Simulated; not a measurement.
# CH₆S₂Si: one molecule under many settings

Aim: run CH₆S₂Si under a spread of inputs, and see what each costs and gives.

Program: an electronic-structure code, Gaussian basis. Level of theory: the settings change from run to run. These are calculated values, not measurements.

### 1 The geometry

An earlier PBE0-D4 in a triple-zeta def2 set relaxation fixed the geometry.

SMILES `CS[SiH2]S`, 10 atoms, charge 0, spin multiplicity 1.

Atoms are counted from 1 here; the program's logs count them from 0.

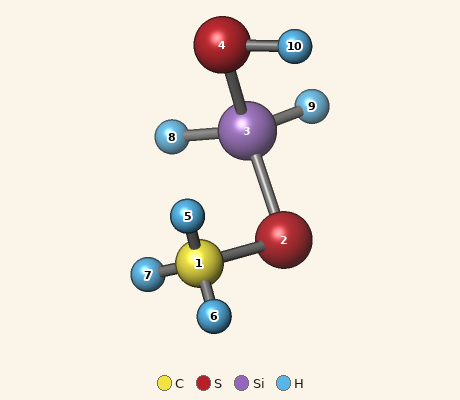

The geometry (carbon yellow, sulfur red, silicon purple, hydrogen blue); atoms are numbered from 1 in the order of the file.

### 2 wB97M-V/def2-SVP

Options: density fitting with def2-universal-jkfit.

in.yaml

```yaml
crystal:
  periodic: [false, false, false]
  atoms:
    - {symbol: C, position_ang: [-1.171459, 1.130123, -0.534440]}
    - {symbol: S, position_ang: [-0.324444, 0.932522, 1.059125]}
    - {symbol: Si, position_ang: [0.501542, -1.000323, 0.797178]}
    - {symbol: S, position_ang: [1.797115, -1.158942, -0.895927]}
    - {symbol: H, position_ang: [-0.475494, 0.983400, -1.359901]}
    - {symbol: H, position_ang: [-1.553303, 2.149960, -0.563267]}
    - {symbol: H, position_ang: [-2.005408, 0.434020, -0.620648]}
    - {symbol: H, position_ang: [-0.537876, -2.021605, 0.512502]}
    - {symbol: H, position_ang: [1.203280, -1.286465, 2.071206]}
    - {symbol: H, position_ang: [2.649245, -0.213892, -0.462927]}
basis:
  gaussian: {orbitals: def2-SVP, fitting: {mean_field: def2-universal-jkfit}}
hamiltonian: {xc: {name: wB97M-V}}
output: {forces: true}
```

Started as:

```
> dft run in.yaml --threads 2 --pin off --events-out ev --progress --plain --max-ram 4352MiB
```

Standard output:

```text
Functional definition: wB97M-V
  name "wB97M-V"
  cite "Mardirossian & Head-Gordon, J. Chem. Phys. 144, 214110 (2016) doi:10.1063/1.4952647"
  cite "Becke, J. Chem. Phys. 107, 8554 (1997) doi:10.1063/1.475007"
  cite "Vydrov & Van Voorhis, J. Chem. Phys. 133, 244103 (2010) doi:10.1063/1.3521275"
  # Of w^i u^j: cxij and so on, Table III.
  parameter omega = 0.3/bohr
  parameter cx = 0.15
  parameter cx01 = 1.007
  parameter cx10 = 0.259
  parameter css00 = 0.443
  parameter css04 = -1.437
  parameter css10 = -4.535
  parameter css20 = -3.390
  parameter css43 = 4.278
  parameter cos00 = 1.000
  parameter cos10 = 1.358
  parameter cos20 = 2.924
  parameter cos21 = -8.812
  parameter cos60 = -1.390
  parameter cos61 = 9.142
  parameter b = 6.0
  parameter c = 0.01
  gx(w, u) = 1 - cx + cx01*u + cx10*w
  gss(w, u) = css00 + css04*u^4 + css10*w + css20*w^2 + css43*w^4*u^3
  gos(w, u) = cos00 + cos10*w + (cos20 + cos21*u)*w^2 + (cos60 + cos61*u)*w^6
  exchange = spin_sum(e_x_unif_sr(omega)*gx(b97_w, b97_u_x)) + cx*exact_x_sr(omega) + exact_x_lr(omega)
  correlation = spin_sum(e_c_pw_mod_same_spin*gss(b97_w, b97_u_same))
      + integral(e_c_pw_mod_opposite_spin*gos(b97_w_opposite, b97_u_opposite)) + vv10(b, c)
567 factors; integrals over basis functions are off by at most 3.3e-1 eV
567 factors; integrals over basis functions are off by at most 3.3e-7 eV
mean field evaluation 1: about -30670.4680 eV, gradient 2.3e1 eV
mean field evaluation 2: about -30671.2456 eV, gradient 1.6e1 eV
mean field evaluation 4: about -30671.8873 eV, gradient 4.9e-1 eV
mean field evaluation 8: about -30671.8908 eV, gradient 6.6e-3 eV
mean field -30671.89078520 eV, -1127.1711962017 hartree, gradient 1.5e-5 eV, S^2 0.000000; 0 other end points of the search recorded, 0 dependent functions left out
the calculation of the forces begins
reference -30671.89082584 eV, -1127.1711976954 hartree; 29, 29 occupied and 69, 69 virtual orbitals, 567 factors
Total energy: -30671.89082584 eV, -1127.1711976954 hartree
Atom 0 at    -1.171459     1.130123    -0.534440 Å, force     0.055823    -0.004442     0.088718 eV/Å
Atom 1 at    -0.324444     0.932522     1.059125 Å, force     0.059335     0.183220     0.275219 eV/Å
Atom 2 at     0.501542    -1.000323     0.797178 Å, force    -0.024429    -0.204580     0.102354 eV/Å
Atom 3 at     1.797115    -1.158942    -0.895927 Å, force     0.001608    -0.091907    -0.195447 eV/Å
Atom 4 at    -0.475494     0.983400    -1.359901 Å, force     0.157999    -0.046457    -0.242016 eV/Å
Atom 5 at    -1.553303     2.149960    -0.563267 Å, force    -0.104564     0.234626    -0.038738 eV/Å
Atom 6 at    -2.005408     0.434020    -0.620648 Å, force    -0.232997    -0.169022    -0.064963 eV/Å
Atom 7 at    -0.537876    -2.021605     0.512502 Å, force    -0.019463    -0.012121     0.014283 eV/Å
Atom 8 at     1.203280    -1.286465     2.071206 Å, force     0.002751    -0.006692     0.011678 eV/Å
Atom 9 at     2.649245    -0.213892    -0.462927 Å, force     0.103937     0.117375     0.048912 eV/Å
Dipole moment:    -0.067888     0.093134    -0.088790 e Å
```

Wall time 4.7 s (2 threads of AMD EPYC 7B13, shared host); peak memory 0.3 GiB.

Largest force 0.336 eV/Å, dipole 0.70 D.

### 3 r2SCAN/def2-mTZVPP

Set apart from the defaults: density fitting with cc-pVTZ-jkfit, a point charge of 2.00 e beside it, D4 dispersion.

in.yaml: that of step 2 with these lines changed.

```diff
@@ -14,4 +14,4 @@
 basis:
-  gaussian: {orbitals: def2-SVP, fitting: {mean_field: def2-universal-jkfit}}
-hamiltonian: {xc: {name: wB97M-V}}
+  gaussian: {orbitals: def2-mTZVPP, fitting: {mean_field: cc-pVTZ-jkfit}, point_charges: [{charge: 2.00, position_ang: [6.227, 0.102, 0.617]}]}
+hamiltonian: {xc: {name: r2SCAN}, dispersion: d4}
 output: {forces: true}
```

The command is unchanged.

Standard output:

```text
Functional definition: r2SCAN
  name "r2SCAN"
  cite "Furness, Kaplan, Ning, Perdew & Sun, J. Phys. Chem. Lett. 11, 8208 (2020) doi:10.1021/acs.jpclett.0c02405"
  cite "Furness, Kaplan, Ning, Perdew & Sun, J. Phys. Chem. Lett. 11, 9248 (2020) doi:10.1021/acs.jpclett.0c03077"
  parent r2scan
  parameter k0 = 0.174
  parameter k1 = 0.065
  parameter a1 = 4.9479
  exchange = r2scan_x(k0 = k0, k1 = k1, a1 = a1)
  correlation = r2scan_c
622 factors; integrals over basis functions are off by at most 2.6e-1 eV
mean field evaluation 1: about -30678.8333 eV, gradient 4.2e1 eV
mean field evaluation 2: about -30675.8811 eV, gradient 5.1e1 eV
mean field evaluation 4: about -30682.9463 eV, gradient 1.8e0 eV
mean field evaluation 8: about -30682.9516 eV, gradient 6.0e-2 eV
mean field evaluation 16: about -30682.9516 eV, gradient 4.0e-5 eV
mean field -30682.95158283 eV, -1127.5776730174 hartree, gradient 4.0e-5 eV, S^2 0.000000; 0 other end points of the search recorded, 0 dependent functions left out
the calculation of the forces begins
reference -30682.95159391 eV, -1127.5776734245 hartree; 29, 29 occupied and 101, 101 virtual orbitals, 622 factors
Total energy: -30683.01485886 eV, -1127.5799983687 hartree
Atom 0 at    -1.171459     1.130123    -0.534440 Å, force    -0.240331     0.035793    -0.457757 eV/Å
Atom 1 at    -0.324444     0.932522     1.059125 Å, force     0.417530    -0.035325     0.395195 eV/Å
Atom 2 at     0.501542    -1.000323     0.797178 Å, force    -0.961748     0.050690     0.721594 eV/Å
Atom 3 at     1.797115    -1.158942    -0.895927 Å, force     0.651555    -0.298818    -0.521573 eV/Å
Atom 4 at    -0.475494     0.983400    -1.359901 Å, force    -0.015678     0.035672    -0.040923 eV/Å
Atom 5 at    -1.553303     2.149960    -0.563267 Å, force    -0.006251     0.005421     0.011055 eV/Å
Atom 6 at    -2.005408     0.434020    -0.620648 Å, force    -0.019198    -0.001333     0.031381 eV/Å
Atom 7 at    -0.537876    -2.021605     0.512502 Å, force     0.197554     0.008455    -0.080873 eV/Å
Atom 8 at     1.203280    -1.286465     2.071206 Å, force     0.154033    -0.028055    -0.046767 eV/Å
Atom 9 at     2.649245    -0.213892    -0.462927 Å, force    -0.044351     0.315194     0.020390 eV/Å
Dipole moment:    -0.734255     0.118024    -0.137249 e Å
```

Wall time 2.8 s (2 threads of AMD EPYC 7B13, shared host).

Largest force 1.203 eV/Å, dipole 3.63 D.

### 4 HF/def2-TZVPD

in.yaml: that of step 3 with these lines changed.

```diff
@@ -14,4 +14,4 @@
 basis:
-  gaussian: {orbitals: def2-mTZVPP, fitting: {mean_field: cc-pVTZ-jkfit}, point_charges: [{charge: 2.00, position_ang: [6.227, 0.102, 0.617]}]}
-hamiltonian: {xc: {name: r2SCAN}, dispersion: d4}
+  gaussian: {orbitals: def2-TZVPD}
+hamiltonian: {xc: {name: HF}}
 output: {forces: true}
```

Same command.

Standard output:

```text
Functional definition: HF
  name "HF"
  cite "Fock, Z. Phys. 61, 126 (1930) doi:10.1007/BF01340294"
  parent pbe
  exchange = exact_x
  correlation = 0
1648 factors; their error is unknown
mean field evaluation 1: about -30623.1774 eV, gradient 2.3e1 eV
mean field evaluation 2: about -30624.8619 eV, gradient 8.3e0 eV
mean field evaluation 4: about -30625.1277 eV, gradient 6.1e-1 eV
mean field evaluation 8: about -30625.4142 eV, gradient 3.7e-1 eV
mean field -30625.41437404 eV, -1125.4632195945 hartree, gradient 1.3e-5 eV, S^2 0.000000; 0 other end points of the search recorded, 0 dependent functions left out
the calculation of the forces begins
reference -30625.41437404 eV, -1125.4632195945 hartree; 29, 29 occupied and 197, 197 virtual orbitals, 1648 factors
Total energy: -30625.41437404 eV, -1125.4632195945 hartree
Atom 0 at    -1.171459     1.130123    -0.534440 Å, force    -0.233533     0.190873    -0.381767 eV/Å
Atom 1 at    -0.324444     0.932522     1.059125 Å, force     0.000397     0.009234     0.022629 eV/Å
Atom 2 at     0.501542    -1.000323     0.797178 Å, force    -0.096079    -0.423239     0.308314 eV/Å
Atom 3 at     1.797115    -1.158942    -0.895927 Å, force     0.375674     0.320545     0.169658 eV/Å
Atom 4 at    -0.475494     0.983400    -1.359901 Å, force    -0.270585     0.080311     0.265131 eV/Å
Atom 5 at    -1.553303     2.149960    -0.563267 Å, force     0.093488    -0.318044    -0.028383 eV/Å
Atom 6 at    -2.005408     0.434020    -0.620648 Å, force     0.253305     0.220701     0.022112 eV/Å
Atom 7 at    -0.537876    -2.021605     0.512502 Å, force     0.137602     0.189415     0.089034 eV/Å
Atom 8 at     1.203280    -1.286465     2.071206 Å, force    -0.088117     0.013669    -0.241462 eV/Å
Atom 9 at     2.649245    -0.213892    -0.462927 Å, force    -0.172151    -0.283466    -0.225266 eV/Å
Dipole moment:    -0.110574     0.084920    -0.117084 e Å
```

It took 4.4 s on 2 threads of AMD EPYC 7B13, shared host; peak memory 0.72 GiB.

Largest force 0.532 eV/Å, dipole 0.87 D.

### 5 rPW86-PBE/6-31++G**

Set apart from the defaults: density fitting with cc-pVTZ-jkfit, a grid of angular degree 11, D3(BJ) with three-body dispersion, high accuracy.

in.yaml: that of step 4 with these lines changed.

```diff
@@ -14,4 +14,4 @@
 basis:
-  gaussian: {orbitals: def2-TZVPD}
-hamiltonian: {xc: {name: HF}}
-output: {forces: true}
+  gaussian: {orbitals: "6-31++G**", fitting: {mean_field: cc-pVTZ-jkfit}, final_grid: {core_spheres: 5, valence_spheres: 4, degree: 11}}
+hamiltonian: {xc: {name: rPW86-PBE}, dispersion: d3bjatm}
+accuracy: high
```

Launched as before.

Standard output:

```text
Functional definition: rPW86-PBE
  name "rPW86-PBE"
  cite "Murray, Lee & Langreth, J. Chem. Theory Comput. 5, 2754 (2009) doi:10.1021/ct900365q"
  cite "Perdew, Burke & Ernzerhof, Phys. Rev. Lett. 77, 3865 (1996) doi:10.1103/PhysRevLett.77.3865"
  parent pbe
  exchange = rpw86_x
  correlation = pbe_c
622 factors; integrals over basis functions are off by at most 2.3e-1 eV
mean field evaluation 1: about -30704.8473 eV, gradient 5.8e1 eV
mean field evaluation 2: about -30693.2690 eV, gradient 8.2e1 eV
mean field evaluation 4: about -30713.4585 eV, gradient 4.0e0 eV
mean field evaluation 8: about -30713.5160 eV, gradient 1.2e-1 eV
mean field evaluation 16: about -30713.5160 eV, gradient 9.0e-5 eV
mean field -30713.51604717 eV, -1128.7008963647 hartree, gradient 3.4e-8 eV, S^2 0.000000; 0 other end points of the search recorded, 0 dependent functions left out
reference -30713.51606543 eV, -1128.7008970355 hartree; 29, 29 occupied and 95, 95 virtual orbitals, 622 factors
Total energy: -30713.79724021 eV, -1128.7112300182 hartree
```

Wall time 1.1 s (2 threads of AMD EPYC 7B13, shared host).

### 6 r2SCAN0/def2-mTZVP

in.yaml: that of step 5 with these lines changed.

```diff
@@ -14,4 +14,3 @@
 basis:
-  gaussian: {orbitals: "6-31++G**", fitting: {mean_field: cc-pVTZ-jkfit}, final_grid: {core_spheres: 5, valence_spheres: 4, degree: 11}}
-hamiltonian: {xc: {name: rPW86-PBE}, dispersion: d3bjatm}
-accuracy: high
+  gaussian: {orbitals: def2-mTZVP}
+hamiltonian: {xc: {name: r2SCAN0}}
```

The command is unchanged.

Standard output:

```text
Functional definition: r2SCAN0
  name "r2SCAN0"
  cite "Bursch, Neugebauer, Ehlert & Grimme, J. Chem. Phys. 156, 134105 (2022) doi:10.1063/5.0086040"
  cite "Furness, Kaplan, Ning, Perdew & Sun, J. Phys. Chem. Lett. 11, 8208 (2020) doi:10.1021/acs.jpclett.0c02405"
  cite "Furness, Kaplan, Ning, Perdew & Sun, J. Phys. Chem. Lett. 11, 9248 (2020) doi:10.1021/acs.jpclett.0c03077"
  parent r2scan
  parameter a = 0.25
  parameter k0 = 0.174
  parameter k1 = 0.065
  parameter a1 = 4.9479
  exchange = (1 - a)*r2scan_x(k0 = k0, k1 = k1, a1 = a1) + a*exact_x
  correlation = r2scan_c
960 factors; integrals over basis functions are off by at most 1.1e-3 eV
mean field evaluation 1: about -30678.5778 eV, gradient 3.7e1 eV
mean field evaluation 2: about -30678.0627 eV, gradient 3.8e1 eV
mean field evaluation 4: about -30681.7366 eV, gradient 8.6e-1 eV
mean field evaluation 8: about -30681.8853 eV, gradient 6.8e-2 eV
mean field evaluation 16: about -30681.8853 eV, gradient 4.9e-5 eV
mean field -30681.88533509 eV, -1127.5384891357 hartree, gradient 4.9e-5 eV, S^2 0.000000; 0 other end points of the search recorded, 0 dependent functions left out
reference -30681.88534482 eV, -1127.5384894934 hartree; 29, 29 occupied and 74, 74 virtual orbitals, 960 factors
Total energy: -30681.88534482 eV, -1127.5384894934 hartree
```

Run time: 2.9 s. Hardware: 2 threads of AMD EPYC 7B13, shared host.

(Part 1 of 2 ends here.)
